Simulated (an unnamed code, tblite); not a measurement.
# The cluster Os2O2+: which spin state is lowest

Aim: set other spin states of the cluster Os2O2+ against its doublet, on many levels of theory.

Method: as each input shows; program: unnamed code, Gaussian basis.

Plan: quartet, relaxed (GFN1-xTB, GFN2-xTB, PBE0-D4/def2-TZVP, PBE-D4/def2-TZVP, r2SCAN-D4/def2-TZVP, ωB97M-V/def2-TZVP, r2SCANh-D4/def2-TZVP, BLYP-D4/def2-TZVP, B2PLYP/def2-TZVP, HF/def2-TZVP, CCSD(T)/def2-SVP, MP2/def2-TZVP, RPA/def2-TZVP); the doublet's energies come from earlier runs.

## (1) The geometry

The doublet was relaxed beforehand with PBE0-D4/def2-TZVP. At that level it is the lowest of the isomers that a small search found.

4 atoms, charge 1, spin multiplicity 2.

Atoms are counted from 1 here; the program's logs count them from 0.

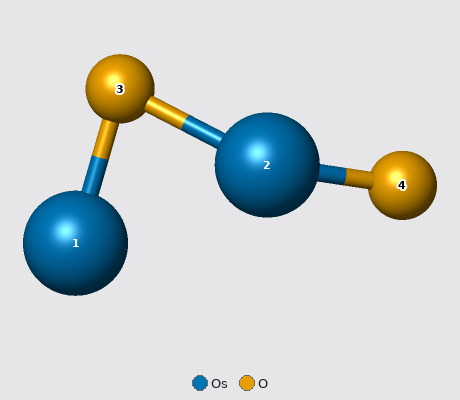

The structure; osmium blue, oxygen amber; atoms are numbered from 1 in the order of the file.

Os takes a core potential in the def2 sets. No spin-orbit coupling is included. The ion is computed in the gas phase, without counter-ions or solvent.

## (2) Relaxing the quartet

The input, in.yaml:

```yaml
crystal:
  periodic: [false, false, false]
  atoms:
    - {symbol: Os, position_ang: [-1.539609, 0.905972, -0.216087]}
    - {symbol: Os, position_ang: [0.354564, -0.436242, 0.436104]}
    - {symbol: O, position_ang: [0.207743, 1.408872, -0.138997]}
    - {symbol: O, position_ang: [0.977312, -1.878592, -0.081020]}
basis:
  gaussian: {orbitals: def2-TZVP}
total_charge: 1
magnetization: {spin_polarized: true, initial_magnetization: 3}
hamiltonian: {xc: pbe0, dispersion: d4}
scf: {lower_state_search: "off"}
output: {orbitals: {seedname: orbitals}}
relax: {f_tol: 0.02, max_steps: 100}
```

Started as:

```console
$ dft run in.yaml --threads 4 --pin off --events-out ev --progress --plain --max-ram 3916MiB
```

What it wrote:

```text
Functional definition: PBE0
  name "PBE0"
  cite "Adamo & Barone, J. Chem. Phys. 110, 6158 (1999) doi:10.1063/1.478522"
  cite "Perdew, Burke & Ernzerhof, Phys. Rev. Lett. 77, 3865 (1996) doi:10.1103/PhysRevLett.77.3865"
  parent pbe
  parameter a = 0.25
  parameter kappa = 0.804
  parameter beta = 0.06672455060314922
  exchange = (1 - a)*pbe_x(kappa = kappa, mu = beta*pi^2/3) + a*exact_x
  correlation = pbe_c(beta = beta)
these checks for a lower state are left out or cut short: stability, starts, cluster_reference, orbital_swaps, neighbouring_geometries, increment
1138 factors; their error is unknown
mean field evaluation 1: about -8987.2225 eV, gradient 8.7e1 eV
mean field evaluation 2: about -8490.7938 eV, gradient 2.8e2 eV
mean field evaluation 4: about -8920.2795 eV, gradient 1.3e2 eV
mean field evaluation 8: about -9015.6332 eV, gradient 7.0e0 eV
mean field evaluation 16: about -9016.0669 eV, gradient 1.4e-1 eV
mean field evaluation 32: about -9016.1116 eV, gradient 1.7e-3 eV
mean field -9016.11156313 eV, -331.3359886052 hartree, gradient 2.8e-6 eV, S^2 4.543593; 0 other end points of the search recorded, 0 dependent functions left out
the calculation of the forces begins
reference -9016.11159600 eV, -331.3359898131 hartree; 25, 22 occupied and 117, 120 virtual orbitals, 1138 factors
relax step   1: F+E_penalty+E_count = -9016.20614657 eV  Δ(F+E_penalty+E_count) = +0.000e0 eV  max|allowed force component| = 5.061e-1 eV/Å  Δτ_max = 0.0000 Å  (47 SCF iters, accepted)
these checks for a lower state are left out or cut short: stability, starts, cluster_reference, orbital_swaps, neighbouring_geometries, increment
1138 factors; their error is unknown
mean field evaluation 64: about -9016.1193 eV, gradient 2.1e-6 eV
mean field -9016.11931371 eV, -331.3362734336 hartree, gradient 2.9e-6 eV, S^2 4.591495; 0 other end points of the search recorded, 0 dependent functions left out
the calculation of the forces begins
reference -9016.11934675 eV, -331.3362746478 hartree; 25, 22 occupied and 117, 120 virtual orbitals, 1138 factors
relax step   2: F+E_penalty+E_count = -9016.21448792 eV  Δ(F+E_penalty+E_count) = -8.341e-3 eV  max|allowed force component| = 3.681e-1 eV/Å  Δτ_max = 0.0721 Å  (55 SCF iters, accepted)
these checks for a lower state are left out or cut short: stability, starts, cluster_reference, orbital_swaps, neighbouring_geometries, increment
1138 factors; their error is unknown
mean field -9016.12449188 eV, -331.3364637281 hartree, gradient 2.5e-6 eV, S^2 4.578236; 0 other end points of the search recorded, 0 dependent functions left out
the calculation of the forces begins
reference -9016.12452487 eV, -331.3364649403 hartree; 25, 22 occupied and 117, 120 virtual orbitals, 1138 factors
relax step   3: F+E_penalty+E_count = -9016.21947323 eV  Δ(F+E_penalty+E_count) = -4.985e-3 eV  max|allowed force component| = 2.492e-1 eV/Å  Δτ_max = 0.0254 Å  (45 SCF iters, accepted)
these checks for a lower state are left out or cut short: stability, starts, cluster_reference, orbital_swaps, neighbouring_geometries, increment
1138 factors; their error is unknown
mean field -9016.11221860 eV, -331.3360126930 hartree, gradient 1.9e-6 eV, S^2 4.582651; 0 other end points of the search recorded, 0 dependent functions left out
the calculation of the forces begins
reference -9016.11225149 eV, -331.3360139020 hartree; 25, 22 occupied and 117, 120 virtual orbitals, 1138 factors
relax step   4: F+E_penalty+E_count = -9016.20710087 eV  Δ(F+E_penalty+E_count) = +1.237e-2 eV  max|allowed force component| = 5.899e-1 eV/Å  Δτ_max = 0.0247 Å  (52 SCF iters, rejected (line search))
these checks for a lower state are left out or cut short: stability, starts, cluster_reference, orbital_swaps, neighbouring_geometries, increment
1138 factors; their error is unknown
mean field -9016.12693050 eV, -331.3365533455 hartree, gradient 2.4e-6 eV, S^2 4.582192; 0 other end points of the search recorded, 0 dependent functions left out
the calculation of the forces begins
reference -9016.12696348 eV, -331.3365545576 hartree; 25, 22 occupied and 117, 120 virtual orbitals, 1138 factors
relax step   5: F+E_penalty+E_count = -9016.22202080 eV  Δ(F+E_penalty+E_count) = -2.548e-3 eV  max|allowed force component| = 1.292e-1 eV/Å  Δτ_max = 0.0122 Å  (43 SCF iters, accepted)
these checks for a lower state are left out or cut short: stability, starts, cluster_reference, orbital_swaps, neighbouring_geometries, increment
1138 factors; their error is unknown
mean field evaluation 96: about -9016.0857 eV, gradient 3.3e0 eV
mean field -9016.12772923 eV, -331.3365826983 hartree, gradient 2.6e-6 eV, S^2 4.589420; 0 other end points of the search recorded, 0 dependent functions left out
the calculation of the forces begins
reference -9016.12776223 eV, -331.3365839109 hartree; 25, 22 occupied and 117, 120 virtual orbitals, 1138 factors
relax step   6: F+E_penalty+E_count = -9016.22282580 eV  Δ(F+E_penalty+E_count) = -8.050e-4 eV  max|allowed force component| = 5.313e-2 eV/Å  Δτ_max = 0.0065 Å  (44 SCF iters, accepted)
these checks for a lower state are left out or cut short: stability, starts, cluster_reference, orbital_swaps, neighbouring_geometries, increment
1138 factors; their error is unknown
mean field -9016.12801209 eV, -331.3365930931 hartree, gradient 1.9e-6 eV, S^2 4.599149; 0 other end points of the search recorded, 0 dependent functions left out
the calculation of the forces begins
reference -9016.12804510 eV, -331.3365943064 hartree; 25, 22 occupied and 117, 120 virtual orbitals, 1138 factors
relax step   7: F+E_penalty+E_count = -9016.22310333 eV  Δ(F+E_penalty+E_count) = -2.775e-4 eV  max|allowed force component| = 3.505e-2 eV/Å  Δτ_max = 0.0088 Å  (45 SCF iters, accepted)
these checks for a lower state are left out or cut short: stability, starts, cluster_reference, orbital_swaps, neighbouring_geometries, increment
1138 factors; their error is unknown
mean field -9016.12806842 eV, -331.3365951634 hartree, gradient 2.4e-6 eV, S^2 4.598396; 0 other end points of the search recorded, 0 dependent functions left out
the calculation of the forces begins
reference -9016.12810144 eV, -331.3365963768 hartree; 25, 22 occupied and 117, 120 virtual orbitals, 1138 factors
relax step   8: F+E_penalty+E_count = -9016.22318610 eV  Δ(F+E_penalty+E_count) = -8.277e-5 eV  max|allowed force component| = 6.673e-3 eV/Å  Δτ_max = 0.0031 Å  (43 SCF iters, accepted)
Total energy: -9016.22321912 eV, -331.3400918872 hartree
Atom 0 at    -1.549941     0.889407    -0.232568 Å, force     0.000580     0.001029    -0.000424 eV/Å
Atom 1 at     0.390448    -0.418714     0.467783 Å, force    -0.000867     0.006673     0.002045 eV/Å
Atom 2 at     0.213936     1.389568    -0.134697 Å, force    -0.001786    -0.001114     0.000588 eV/Å
Atom 3 at     0.945567    -1.860250    -0.100517 Å, force     0.002072    -0.006588    -0.002209 eV/Å
Dipole moment:    -0.786539     0.290807     0.072691 e Å
Checks for a lower state left out: stability, starts, cluster_reference, orbital_swaps, neighbouring_geometries, increment
```

It took 28 s on 4 threads of Arm Neoverse V1, shared host.

Relaxation path: (the energy doesn't fall at every step)

```tsv
step	energy from step 1 (eV)	largest force component (eV/Å)
1	0.0000	0.5061
2	-0.0083	0.3681
3	-0.0133	0.2492
4	-0.0010	0.5899
5	-0.0159	0.1292
6	-0.0167	0.0531
7	-0.0170	0.0350
8	-0.0170	0.0067
```

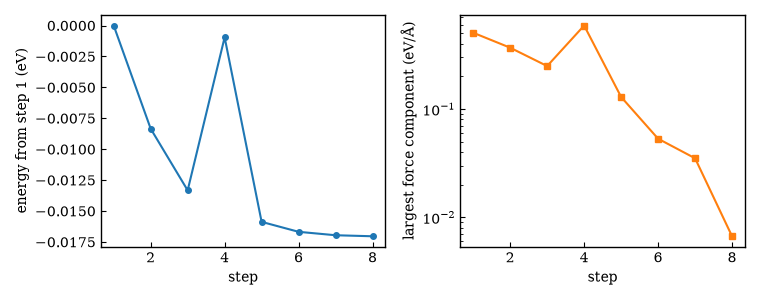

Energy and largest force along the relaxation.

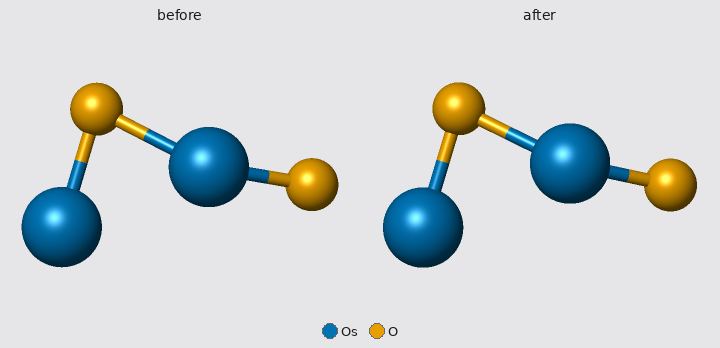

The geometry before (left) and after (right).

Close pairs (by a distance rule), those that changed most:

```tsv
bond	before (Å)	after (Å)	change (Å)
Os1–Os2	2.411	2.443	+0.031
Os2–O3	1.938	1.914	-0.024
Os1–O3	1.820	1.836	+0.016
Os2–O4	1.654	1.646	-0.008
```

## (3) Quartet, first pass, PBE0-D4/def2-SVP

start.molden holds the orbitals of an earlier run on this state, given as this run's starting guess.

The input, in.yaml:

```yaml
crystal:
  periodic: [false, false, false]
  atoms:
    - {symbol: Os, position_ang: [-1.549941, 0.889407, -0.232568]}
    - {symbol: Os, position_ang: [0.390448, -0.418714, 0.467783]}
    - {symbol: O, position_ang: [0.213936, 1.389568, -0.134697]}
    - {symbol: O, position_ang: [0.945567, -1.860250, -0.100517]}
basis:
  gaussian: {orbitals: def2-SVP, initial_orbitals: start.molden}
total_charge: 1
magnetization: {spin_polarized: true, initial_magnetization: 3}
hamiltonian: {xc: pbe0, dispersion: d4}
output: {orbitals: {seedname: orbitals}}
```

The command is unchanged.

What it wrote:

```text
Functional definition: PBE0
  name "PBE0"
  cite "Adamo & Barone, J. Chem. Phys. 110, 6158 (1999) doi:10.1063/1.478522"
  cite "Perdew, Burke & Ernzerhof, Phys. Rev. Lett. 77, 3865 (1996) doi:10.1103/PhysRevLett.77.3865"
  parent pbe
  parameter a = 0.25
  parameter kappa = 0.804
  parameter beta = 0.06672455060314922
  exchange = (1 - a)*pbe_x(kappa = kappa, mu = beta*pi^2/3) + a*exact_x
  correlation = pbe_c(beta = beta)
886 factors; integrals over basis functions are off by at most 8.7e-4 eV
mean field evaluation 1: about -9009.7233 eV, gradient 1.5e1 eV
mean field evaluation 2: about -9010.0262 eV, gradient 3.5e-1 eV
mean field evaluation 4: about -9010.2339 eV, gradient 4.5e-3 eV
mean field evaluation 8: about -9010.2339 eV, gradient 2.2e-5 eV
mean field evaluation 16: about -9008.7749 eV, gradient 1.5e1 eV
mean field evaluation 32: about -9010.2322 eV, gradient 1.2e-1 eV
mean field evaluation 64: about -9010.2339 eV, gradient 7.1e-5 eV
mean field evaluation 96: about -8958.5324 eV, gradient 2.3e2 eV
mean field evaluation 128: about -8973.7412 eV, gradient 2.6e2 eV
mean field evaluation 160: about -9010.2339 eV, gradient 1.3e-2 eV
mean field evaluation 192: about -9008.8202 eV, gradient 8.7e0 eV
mean field evaluation 224: about -9010.2035 eV, gradient 3.3e-1 eV
mean field evaluation 256: about -9009.7687 eV, gradient 3.4e-2 eV
mean field evaluation 288: about -9009.7778 eV, gradient 2.8e0 eV
mean field evaluation 320: about -9009.6240 eV, gradient 9.6e-2 eV
mean field -9010.23391290 eV, -331.1199889431 hartree, gradient 2.2e-5 eV, S^2 4.587920; 15 other end points of the search recorded, 0 dependent functions left out
reference -9010.23394658 eV, -331.1199901810 hartree; 25, 22 occupied and 67, 70 virtual orbitals, 886 factors
Total energy: -9010.32906427 eV, -331.1234856915 hartree
```

Wall time 31 s (4 threads of Arm Neoverse V1, shared host).

HOMO -12.60 eV, LUMO -9.68 eV (over both spins); ⟨S²⟩ 4.588 (pure: 3.75). Doubts: spin contamination.

## (4) Quartet, GFN1-xTB

Tight binding, by tblite at 300 K electronic temperature and without a spin-polarisation term:

```python
tblite.interface.Calculator('GFN1-xTB', numbers, positions, charge=1, uhf=3).singlepoint()
```

Energy -417.5307 eV.

## (5) Quartet, GFN2-xTB

Tight binding, by tblite at 300 K electronic temperature and without a spin-polarisation term:

```python
tblite.interface.Calculator('GFN2-xTB', numbers, positions, charge=1, uhf=3).singlepoint()
```

Energy -385.0213 eV.

## (6) Quartet, PBE0-D4/def2-TZVP

in.yaml, as its differences from that of step 3:

```diff
@@ -8,3 +8,3 @@
 basis:
-  gaussian: {orbitals: def2-SVP, initial_orbitals: start.molden}
+  gaussian: {orbitals: def2-TZVP, initial_orbitals: start.molden}
 total_charge: 1
@@ -12,2 +12,3 @@
 hamiltonian: {xc: pbe0, dispersion: d4}
+scf: {omitted_lower_state_checks: [starts]}
 output: {orbitals: {seedname: orbitals}}
```

Same command.

What it wrote:

```text
Functional definition: PBE0
  name "PBE0"
  cite "Adamo & Barone, J. Chem. Phys. 110, 6158 (1999) doi:10.1063/1.478522"
  cite "Perdew, Burke & Ernzerhof, Phys. Rev. Lett. 77, 3865 (1996) doi:10.1103/PhysRevLett.77.3865"
  parent pbe
  parameter a = 0.25
  parameter kappa = 0.804
  parameter beta = 0.06672455060314922
  exchange = (1 - a)*pbe_x(kappa = kappa, mu = beta*pi^2/3) + a*exact_x
  correlation = pbe_c(beta = beta)
these checks for a lower state are left out or cut short: starts
1138 factors; their error is unknown
mean field evaluation 1: about -9013.5766 eV, gradient 9.6e1 eV
mean field evaluation 2: about -9016.0540 eV, gradient 2.6e0 eV
mean field evaluation 4: about -9016.1280 eV, gradient 1.4e-1 eV
mean field evaluation 8: about -9016.1281 eV, gradient 4.4e-5 eV
mean field -9016.12808025 eV, -331.3365955980 hartree, gradient 1.7e-5 eV, S^2 4.598395; 0 other end points of the search recorded, 0 dependent functions left out
reference -9016.12811328 eV, -331.3365968120 hartree; 25, 22 occupied and 117, 120 virtual orbitals, 1138 factors
Total energy: -9016.22323097 eV, -331.3400923224 hartree
Checks for a lower state left out: starts
```

It took 9 s on 4 threads of Arm Neoverse V1, shared host.

Report: HOMO -12.52 eV, LUMO -9.57 eV (over both spins); ⟨S²⟩ 4.598 (pure: 3.75). Doubts: spin contamination.

## (7) Quartet, PBE-D4/def2-TZVP

in.yaml, as its differences from that of step 6:

```diff
@@ -11,3 +11,3 @@
 magnetization: {spin_polarized: true, initial_magnetization: 3}
-hamiltonian: {xc: pbe0, dispersion: d4}
+hamiltonian: {xc: pbe, dispersion: d4}
 scf: {omitted_lower_state_checks: [starts]}
```

The command is unchanged.

What it wrote:

```text
Functional definition: PBE
  name "PBE"
  cite "Perdew, Burke & Ernzerhof, Phys. Rev. Lett. 77, 3865 (1996) doi:10.1103/PhysRevLett.77.3865"
  parent pbe
  parameter kappa = 0.804
  parameter beta = 0.06672455060314922
  exchange = pbe_x(kappa = kappa, mu = beta*pi^2/3)
  correlation = pbe_c(beta = beta)
these checks for a lower state are left out or cut short: starts
1006 factors; their error is unknown
mean field evaluation 1: about -9020.2179 eV, gradient 6.9e0 eV
mean field evaluation 2: about -9020.5409 eV, gradient 6.2e-1 eV
mean field evaluation 4: about -9020.5812 eV, gradient 3.7e-2 eV
mean field evaluation 8: about -9020.5772 eV, gradient 1.9e-5 eV
mean field evaluation 16: about -9020.5772 eV, gradient 4.5e-6 eV
mean field -9020.57715294 eV, -331.5000960036 hartree, gradient 4.5e-6 eV, S^2 4.275213; 0 other end points of the search recorded, 0 dependent functions left out
reference -9020.57719666 eV, -331.5000976104 hartree; 25, 22 occupied and 117, 120 virtual orbitals, 1006 factors
Total energy: -9020.68927429 eV, -331.5042163875 hartree
Checks for a lower state left out: starts
```

Run time: 3.2 s. Hardware: 4 threads of Arm Neoverse V1, shared host.

From the report: HOMO -11.28 eV, LUMO -10.83 eV (over both spins); ⟨S²⟩ 4.275 (pure: 3.75). Doubts: spin contamination.

## (8) Quartet, r2SCAN-D4/def2-TZVP

in.yaml, as its differences from that of step 7:

```diff
@@ -11,3 +11,3 @@
 magnetization: {spin_polarized: true, initial_magnetization: 3}
-hamiltonian: {xc: pbe, dispersion: d4}
+hamiltonian: {xc: r2scan, dispersion: d4}
 scf: {omitted_lower_state_checks: [starts]}
```

Launched as before.

What it wrote:

```text
Functional definition: r2SCAN
  name "r2SCAN"
  cite "Furness, Kaplan, Ning, Perdew & Sun, J. Phys. Chem. Lett. 11, 8208 (2020) doi:10.1021/acs.jpclett.0c02405"
  cite "Furness, Kaplan, Ning, Perdew & Sun, J. Phys. Chem. Lett. 11, 9248 (2020) doi:10.1021/acs.jpclett.0c03077"
  parent r2scan
  parameter k0 = 0.174
  parameter k1 = 0.065
  parameter a1 = 4.9479
  exchange = r2scan_x(k0 = k0, k1 = k1, a1 = a1)
  correlation = r2scan_c
these checks for a lower state are left out or cut short: starts
1006 factors; their error is unknown
mean field evaluation 1: about -9022.1351 eV, gradient 4.0e0 eV
mean field evaluation 2: about -9022.2597 eV, gradient 2.4e-1 eV
mean field evaluation 4: about -9022.2648 eV, gradient 1.4e-1 eV
mean field evaluation 8: about -9022.2649 eV, gradient 4.4e-5 eV
mean field -9022.26487633 eV, -331.5621186944 hartree, gradient 1.2e-5 eV, S^2 4.589486; 0 other end points of the search recorded, 0 dependent functions left out
reference -9022.26489448 eV, -331.5621193614 hartree; 25, 22 occupied and 117, 120 virtual orbitals, 1006 factors
Total energy: -9022.28671959 eV, -331.5629214193 hartree
Checks for a lower state left out: starts
```

It took 8.5 s on 4 threads of Arm Neoverse V1, shared host.

From the report: HOMO -11.63 eV, LUMO -10.39 eV (over both spins); ⟨S²⟩ 4.589 (pure: 3.75). Doubts: spin contamination.

## (9) Quartet, ωB97M-V/def2-TZVP

in.yaml, as its differences from that of step 8:

```diff
@@ -11,3 +11,3 @@
 magnetization: {spin_polarized: true, initial_magnetization: 3}
-hamiltonian: {xc: r2scan, dispersion: d4}
+hamiltonian: {xc: {name: wB97M-V}}
 scf: {omitted_lower_state_checks: [starts]}
```

The command is unchanged.

What it wrote:

```text
Functional definition: wB97M-V
  name "wB97M-V"
  cite "Mardirossian & Head-Gordon, J. Chem. Phys. 144, 214110 (2016) doi:10.1063/1.4952647"
  cite "Becke, J. Chem. Phys. 107, 8554 (1997) doi:10.1063/1.475007"
  cite "Vydrov & Van Voorhis, J. Chem. Phys. 133, 244103 (2010) doi:10.1063/1.3521275"
  # Of w^i u^j: cxij and so on, Table III.
  parameter omega = 0.3/bohr
  parameter cx = 0.15
  parameter cx01 = 1.007
  parameter cx10 = 0.259
  parameter css00 = 0.443
  parameter css04 = -1.437
  parameter css10 = -4.535
  parameter css20 = -3.390
  parameter css43 = 4.278
  parameter cos00 = 1.000
  parameter cos10 = 1.358
  parameter cos20 = 2.924
  parameter cos21 = -8.812
  parameter cos60 = -1.390
  parameter cos61 = 9.142
  parameter b = 6.0
  parameter c = 0.01
  gx(w, u) = 1 - cx + cx01*u + cx10*w
  gss(w, u) = css00 + css04*u^4 + css10*w + css20*w^2 + css43*w^4*u^3
  gos(w, u) = cos00 + cos10*w + (cos20 + cos21*u)*w^2 + (cos60 + cos61*u)*w^6
  exchange = spin_sum(e_x_unif_sr(omega)*gx(b97_w, b97_u_x)) + cx*exact_x_sr(omega) + exact_x_lr(omega)
  correlation = spin_sum(e_c_pw_mod_same_spin*gss(b97_w, b97_u_same))
      + integral(e_c_pw_mod_opposite_spin*gos(b97_w_opposite, b97_u_opposite)) + vv10(b, c)
these checks for a lower state are left out or cut short: starts
1060 factors; their error is unknown
213 factors; integrals over basis functions are off by at most 9.5e-6 eV
mean field evaluation 1: about -9014.0668 eV, gradient 6.8e0 eV
mean field evaluation 2: about -9014.2039 eV, gradient 3.1e-1 eV
mean field evaluation 4: about -9014.2331 eV, gradient 1.2e-1 eV
mean field evaluation 8: about -9014.2332 eV, gradient 1.0e-4 eV
mean field -9014.23322906 eV, -331.2669611012 hartree, gradient 1.7e-5 eV, S^2 4.596415; 0 other end points of the search recorded, 0 dependent functions left out
reference -9014.23327904 eV, -331.2669629381 hartree; 25, 22 occupied and 117, 120 virtual orbitals, 1060 factors
Total energy: -9014.23327904 eV, -331.2669629381 hartree
Checks for a lower state left out: starts
```

Wall time 48 s (4 threads of Arm Neoverse V1, shared host); peak memory 0.74 GiB.

From the report: HOMO -14.66 eV, LUMO -7.57 eV (over both spins); ⟨S²⟩ 4.596 (pure: 3.75). Doubts: spin contamination.

## (10) Quartet, r2SCANh-D4/def2-TZVP

in.yaml, as its differences from that of step 9:

```diff
@@ -11,3 +11,3 @@
 magnetization: {spin_polarized: true, initial_magnetization: 3}
-hamiltonian: {xc: {name: wB97M-V}}
+hamiltonian: {xc: {name: r2SCANh}, dispersion: d4}
 scf: {omitted_lower_state_checks: [starts]}
```

Launched as before.

What it wrote:

```text
Functional definition: r2SCANh
  name "r2SCANh"
  cite "Bursch, Neugebauer, Ehlert & Grimme, J. Chem. Phys. 156, 134105 (2022) doi:10.1063/5.0086040"
  cite "Furness, Kaplan, Ning, Perdew & Sun, J. Phys. Chem. Lett. 11, 8208 (2020) doi:10.1021/acs.jpclett.0c02405"
  cite "Furness, Kaplan, Ning, Perdew & Sun, J. Phys. Chem. Lett. 11, 9248 (2020) doi:10.1021/acs.jpclett.0c03077"
  parent r2scan
  parameter a = 0.1
  parameter k0 = 0.174
  parameter k1 = 0.065
  parameter a1 = 4.9479
  exchange = (1 - a)*r2scan_x(k0 = k0, k1 = k1, a1 = a1) + a*exact_x
  correlation = r2scan_c
these checks for a lower state are left out or cut short: starts
1006 factors; their error is unknown
mean field evaluation 1: about -9020.0942 eV, gradient 2.9e0 eV
mean field evaluation 2: about -9020.1466 eV, gradient 1.1e-1 eV
mean field evaluation 4: about -9020.1645 eV, gradient 1.4e-2 eV
mean field evaluation 8: about -9020.1645 eV, gradient 1.8e-5 eV
mean field -9020.16454247 eV, -331.4849328488 hartree, gradient 2.0e-5 eV, S^2 4.644134; 0 other end points of the search recorded, 0 dependent functions left out
reference -9020.16455913 eV, -331.4849334607 hartree; 25, 22 occupied and 117, 120 virtual orbitals, 1006 factors
Total energy: -9020.18935915 eV, -331.4858448450 hartree
Checks for a lower state left out: starts
```

Run time: 18 s. Hardware: 4 threads of Arm Neoverse V1, shared host; peak memory 0.55 GiB.

From the report: HOMO -12.10 eV, LUMO -9.94 eV (over both spins); ⟨S²⟩ 4.644 (pure: 3.75). Doubts: spin contamination.

(Continued in part 2 of 2.)
